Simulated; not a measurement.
# Angle-resolved view of monolayer T-PbI2, strain -1 %

Aim: the bands that angle-resolved photoemission would see on monolayer T-PbI2, strain -1 %, and the vacuum level. Spin–orbit coupling is left out of the bands unless a step names it.

Main program and level: unnamed code; DFT, PBEsol, plane-wave PAW, scalar-relativistic; PAW set soft_1.

### Step 1. Starting point

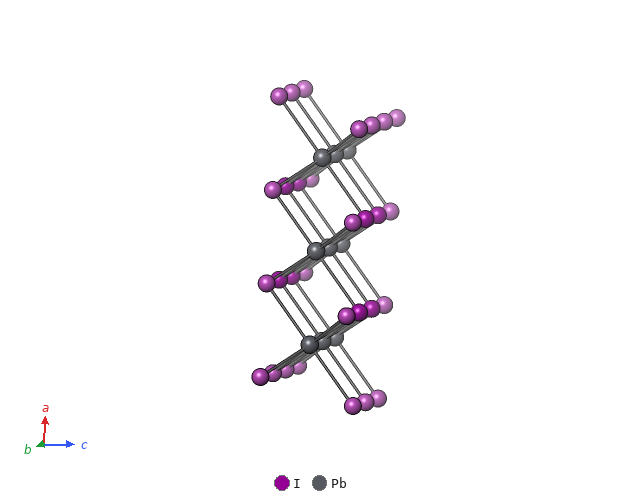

The starting structure, seen from the side, with the c axis across the page (iodine purple, lead dark grey). 2×2×1 cells are drawn. Some periodic images of atoms are drawn too.

The cell holds 3 atoms: 2 I and 1 Pb. Cell: a = 4.509 Å, b = 4.509 Å, c = 18.698 Å, α = 90.0°, β = 90.0°, γ = 120.0°. It derives from PbI2. How the cell was made: sheets cut from a layered crystal; 1 sheet; biaxial strain (%): -1. Regions: L1, 1 atom (1 I); L2, 1 atom (1 Pb); L3, 1 atom (1 I). Vacuum lies along c.

### Step 2. Relaxing the atoms

The cut or typed positions aren't at rest, and spectra shift with geometry, so the relaxation comes first. A dispersion term is on.

Input file input.yaml:

```yaml
crystal:
  lattice:
    - [4.50945, 0.0, 0.0]
    - [-2.254725, 3.9052982569, 0.0]
    - [0.0, 0.0, 18.69781]
  atoms:
    - { symbol: I, position: [0.333333333, 0.666666667, 0.598883506] }
    - { symbol: Pb, position: [0.0, 0.0, 0.5] }
    - { symbol: I, position: [0.666666667, 0.333333333, 0.401116494] }
kpoints:
  mp_grid: { grid: [6, 6, 1] }
scf:
  occupations: { method: fermi_dirac, width: 0.02 }
  n_extra_bands: 8
hamiltonian:
  xc: pbesol
  pseudopotentials: { kind: paw, paw: { folder: soft_1 }, xc_functional: pbe }
  dispersion: d3bj
output:
  forces: true
  write_potential: true
  volumetric_format: []
relax:
  f_tol: 0.03
  max_steps: 45
```

Started as:

```sh
$ dft run input.yaml --threads 4 --pin off --max-ram 11264MiB --backend cpu --events-out ev --progress --plain --runs-dir out
```

Numbers of over 12 decimals in the logs are rounded to 6 here.

What it wrote:

```text
scf.n_extra_bands = 8 over 24 filled bands (N_el = 48.0): the run solves 32 bands
Engine: dft, x86_64-unknown-linux-gnu
Pseudopotentials: kind: paw
Pseudopotential: I, paw, valence charge 17, recommended cutoff 420 eV (normal), soft_1/I.paw
Pseudopotential: Pb, paw, valence charge 14, recommended cutoff 420 eV (normal), soft_1/Pb.paw
Functional definition: PBEsol
  exchange = pbesol_x
  correlation = pbesol_c
Crystal: 3 atoms, lattice volume = 329.282 Å³
Basis set: ecut = 420 eV, 6477 PW (Γ), exchange–correlation on 64×64×250 points (8 copies of the dense FFT grid, shifted against one another)
Bands: 32, of which v1, the nominal top of the filled ones, is band 24 counted from 1 (23 counted from 0)
Symmetry: 12 space group operations
Space group: P-3m1 (ITA 164), of the structure as read, at distance tolerance 6.9e-5 Å
k-points: 7 of 36
Non-local potential: I, projectors of the file, l = 0: 2, l = 1: 2, l = 2: 2, l = 3: 1
Non-local potential: Pb, projectors of the file, l = 0: 2, l = 1: 2, l = 2: 2, l = 3: 1
PAW form: soft (Blöchl's): semilocal exchange-correlation on the pseudo side does not see the compensation charge
PAW frozen core: I, regenerated for the run's functional, and the local potential with it (the file was generated under x = pbe(κ = 0.804, μ = 0.219515), c = pbe(β = 0.066725))
PAW frozen core: Pb, regenerated for the run's functional, and the local potential with it (the file was generated under x = pbe(κ = 0.804, μ = 0.219515), c = pbe(β = 0.066725))
PAW one-centre angular grid: I, 590 points (default); XC on 64 Gauss nodes
PAW one-centre angular grid: Pb, 590 points (default); XC on 64 Gauss nodes
Initial density: superposition of atomic densities (neutral atoms: chi_scale 0, normalization atom)
Initial wavefunctions: pseudopotential atomic-orbital guess
Functional: x = pbesol(κ = 0.804, μ = 0.123457), c = pbesol(β = 0.046)
iter 1 solved again at ethr=1.27e-3 eV; its pass at ethr=3.10e-3 eV (dr2=6.09e-1 eV) is discarded
SCF iter   1: F=—  HF=-26624.492648 eV  |F-HF|=—  |Δ(HF+E_count)|=         —  Δρ=8.30e-3  dr2=5.87e-1  ethr=1.27e-3  ⟨swp⟩=1.4  Hψ=1653  notcnv=0
preconditioner: auto → Resta (q_TF=auto, 1.979 Å⁻¹)  ε∞=1.6  [insulator: Δε(μ)=2.732 eV  Ē_g=14.129 eV  σ=0.020 eV  W_gap=1.00  n_scr=52 (ndim 8)  ℏωp=10.8 eV  f_vac=0.618  D(μ)=0.00/eV (n_scr^D=0)  ε∞_Penn≈1.6  vacuum switching on, ρ_ref=1.4e-2 e/Å³]
SCF iter   2: F=—  HF=-26624.347940 eV  |F-HF|=—  |Δ(HF+E_count)|=   1.45e-1  Δρ=3.50e-3  dr2=6.12e-2  ethr=1.22e-3  ⟨swp⟩=3.7  Hψ=392  notcnv=0
SCF iter   3: F=—  HF=-26624.338924 eV  |F-HF|=—  |Δ(HF+E_count)|=   9.02e-3  Δρ=1.83e-3  dr2=1.25e-2  ethr=1.27e-4  ⟨swp⟩=3.3  Hψ=412  notcnv=0  defer=18
SCF iter   4: F=—  HF=-26624.338561 eV  |F-HF|=—  |Δ(HF+E_count)|=   3.63e-4  Δρ=5.47e-4  dr2=6.92e-4  ethr=2.61e-5  ⟨swp⟩=3.1  Hψ=325  notcnv=0  defer=18
SCF iter   5: F=—  HF=-26624.338822 eV  |F-HF|=—  |Δ(HF+E_count)|=   2.61e-4  Δρ=1.18e-4  dr2=2.41e-5  ethr=1.44e-6  ⟨swp⟩=2.0  Hψ=261  notcnv=0  defer=18
SCF iter   6: F=-26624.338842 eV  HF=-26624.338841 eV  |F-HF|=1.50e-7  |Δ(HF+E_count)|=   1.93e-5  Δρ=1.31e-5  dr2=6.47e-7  ethr=4.69e-8  ⟨swp⟩=12.0  Hψ=1928  notcnv=0
SCF 1 converged in 6 iterations: F = -26624.338842 eV  dr2 = 6.47e-7
  greatest PAW one-centre occupation: 0.999 electrons in one spin orbital (limit 2), on the I atom at site 2 (counted from 0), in its partial waves of l = 2
relax step   1: F+E_penalty+E_count = -26624.33884158 eV  Δ(F+E_penalty+E_count) = +0.000e0 eV  max|allowed force component| = 6.422e-2 eV/Å  Δτ_max = 0.0000 Å  (6 SCF iters, dr2 threshold 2.25e-5 eV, accepted)
Initial density: handed on by an earlier stage of this run
Initial wavefunctions: those handed on with the density
iter 1 solved again at ethr=1.84e-6 eV; its pass at ethr=3.10e-3 eV (dr2=8.83e-4 eV) is discarded
SCF iter   1: F=—  HF=-26624.340028 eV  |F-HF|=—  |Δ(HF+E_count)|=         —  Δρ=3.00e-4  dr2=8.26e-4  ethr=1.84e-6  ⟨swp⟩=2.7  Hψ=780  notcnv=0  defer=18
preconditioner: auto → Resta (q_TF=auto, 1.979 Å⁻¹)  ε∞=1.6  [insulator: Δε(μ)=2.494 eV  Ē_g=14.267 eV  σ=0.020 eV  W_gap=1.00  n_scr=52 (ndim 8)  ℏωp=10.8 eV  f_vac=0.622  D(μ)=0.00/eV (n_scr^D=0)  ε∞_Penn≈1.6  vacuum switching on, ρ_ref=1.5e-2 e/Å³]
SCF iter   2: F=—  HF=-26624.339859 eV  |F-HF|=—  |Δ(HF+E_count)|=   1.69e-4  Δρ=1.39e-4  dr2=1.32e-4  ethr=1.72e-6  ⟨swp⟩=2.1  Hψ=268  notcnv=0  defer=18
SCF iter   3: F=—  HF=-26624.339836 eV  |F-HF|=—  |Δ(HF+E_count)|=   2.26e-5  Δρ=7.80e-5  dr2=1.47e-5  ethr=2.75e-7  ⟨swp⟩=2.1  Hψ=257  notcnv=0  defer=18
SCF iter   4: F=—  HF=-26624.339851 eV  |F-HF|=—  |Δ(HF+E_count)|=   1.47e-5  Δρ=1.32e-5  dr2=4.51e-7  ethr=3.06e-8  ⟨swp⟩=2.3  Hψ=278  notcnv=0  defer=18
SCF iter   5: F=-26624.339851 eV  HF=-26624.339851 eV  |F-HF|=9.19e-9  |Δ(HF+E_count)|=   8.46e-8  Δρ=2.43e-6  dr2=1.88e-8  ethr=2.08e-10  ⟨swp⟩=10.0  Hψ=1431  notcnv=0
SCF 2 converged in 5 iterations: F = -26624.339851 eV  dr2 = 1.88e-8
relax step   2: F+E_penalty+E_count = -26624.33985118 eV  Δ(F+E_penalty+E_count) = -1.010e-3 eV  max|allowed force component| = 1.666e-2 eV/Å  Δτ_max = 0.0214 Å  (5 SCF iters, accepted)
NSCF: frozen V_eff on 7 k-points
the band table was solved once a step of the walk had ended and its energy, with any forces and stress, was formed, with the checks that follow a solve (1642 applications of the Hamiltonian). They found nothing against the state; the energy, forces and stress were not computed again (output.eigenvalues in the input reference)
SCF converged after 5 iterations
Free energy (F): -26624.339851 eV
Harris-Foulkes:  -26624.339851 eV  (|F-HF|=9.19e-9)
Internal energy: -26624.339851 eV  (E = F + TS)
E sigma→0 (E₀):  -26624.339851 eV
Fermi energy:    -0.758229 eV
--- Per-component energies (eV) ---
  E_band       = -1204.194278
  E_kinetic    = 610.144986
  E_local      = -23284.918038  (includes V_loc(G=0)·N_el)
  E_nonlocal   = 541.953292
  E_hartree    = 11105.503764
  E_xc         = -419.042020
  E_vxc        = -360.104867  (∫ρ·V_xc dr)
  E_paw        = -19646.892962  (= ΣΔE_a)
  E_vpaw       = -922.272884  (= ΣTr[D̂ρ^β])
  E_aug_tail   = -0.004966  (compensation charges beyond the density's cutoff)
  E_ewald      = 4468.633618
  E_disp       = -0.603968  (pairwise vdW)
  E_core_change = 0.886442  (= ΣΔE_core)
  E_smearing   = -0.000000  (= −TS)
  E_closure    = -0.000000  (closes the sum)
  Σ components = -26624.339851   (vs F -26624.339851, Δ=0.00e0)
--- Forces (eV/Å), atoms counted from 1 ---
  atom   1  I      0.00000000     0.00000000    -0.01665663
  atom   2  Pb     0.00000000     0.00000000     0.00000000
  atom   3  I     -0.00000000    -0.00000000     0.01665663
  max |Σ_I F_I| component: 4.63e-18 eV/Å
--- Band table (eV; the first three rows and the last of 7) ---
  k-point 0: bands = [... 20 lower, -2.8503, -2.5953, -2.5953, -2.3920, 0.4655, 1.4728, 1.4728, 3.6758, ... 4 higher]
  k-point 1: bands = [... 20 lower, -3.1700, -3.0591, -2.5813, -2.0229, 0.9920, 1.5913, 1.7217, 4.0446, ... 4 higher]
  k-point 2: bands = [... 20 lower, -3.6015, -2.9792, -2.6835, -2.3989, 1.1795, 2.0285, 2.2060, 3.7860, ... 4 higher]
  k-point 6: bands = [... 20 lower, -4.3697, -3.0317, -3.0317, -2.1964, 1.8954, 1.8954, 2.5943, 5.1736, ... 4 higher]
--- Relaxed structure (2 steps of the walk, 2 accepted, 0 SCFs on fresh bases) ---
  F+E_penalty+E_count = -26624.33985118 eV   max|allowed force component| = 1.666e-2 eV/Å
  atoms:
    - { symbol: I, position: [0.333333, 0.666667, 0.600025] }
    - { symbol: Pb, position: [0, 0.0, 0.5] }
    - { symbol: I, position: [0.666667, 0.333333, 0.399975] }
```

Wall time 6.8 s (4 threads of Intel Xeon at 2.50GHz (Skylake/Cascade Lake), shared host); peak memory 0.64 GiB; 20 s of CPU time.

Relaxation path:

```csv
step,energy less that of the first step (eV),largest force component (eV/Å)
1,0.0000,0.0642
2,-0.0010,0.0167
```

The run keeps the 12 symmetry operations that it works with, so distortions that break them were not tested.

The atoms that moved most (Å):

```csv
atom,dx,dy,dz,length
I1,0.000,0.000,0.021,0.021
I3,0.000,0.000,-0.021,0.021
```

Final coordinates:

```cif
data_structure
_symmetry_space_group_name_H-M 'P 1'
_symmetry_Int_Tables_number 1
_cell_length_a 4.5094
_cell_length_b 4.5094
_cell_length_c 18.6978
_cell_angle_alpha 90.000
_cell_angle_beta 90.000
_cell_angle_gamma 120.000
_cell_volume 329.28
loop_
_atom_site_label
_atom_site_type_symbol
_atom_site_fract_x
_atom_site_fract_y
_atom_site_fract_z
_atom_site_occupancy
I1 I 0.33333 0.66667 0.60003 1
Pb2 Pb 0.00000 0.00000 0.50000 1
I3 I 0.66667 0.33333 0.39997 1
```

This step gave:

| Property | Result |
| --- | --- |
| free energy | -26624.3399 eV |
| Fermi energy | -0.7582 eV |
| symmetry operations | 12 |
| gap on the k-mesh | 2.488 eV |
| ionisation potential, upper face | 6.304 eV |
| upper vacuum level less the lowest empty level (Kohn–Sham affinity) | 3.816 eV |
| ionisation potential, lower face | 6.304 eV |

The relaxation ends 0.3 meV an atom lower, with a largest force component of 0.017 eV/Å.

(Part 1 of 2 ends here.)

[Logs are printed without paths, hosts, clocks, repeated set-up lines and the standing remarks that a program may print on its own settings, such as how far it seeks lower states.]

[Hosts, paths, dates, database ids (printed as entryN), source tags and the programs' standing remarks are cut or masked in the printed files.]

[Maps of the electrostatic potential energy from the program leave out the sawtooth potential of an applied field or a dipole correction, so their vacuum need not be flat; work functions include it.]
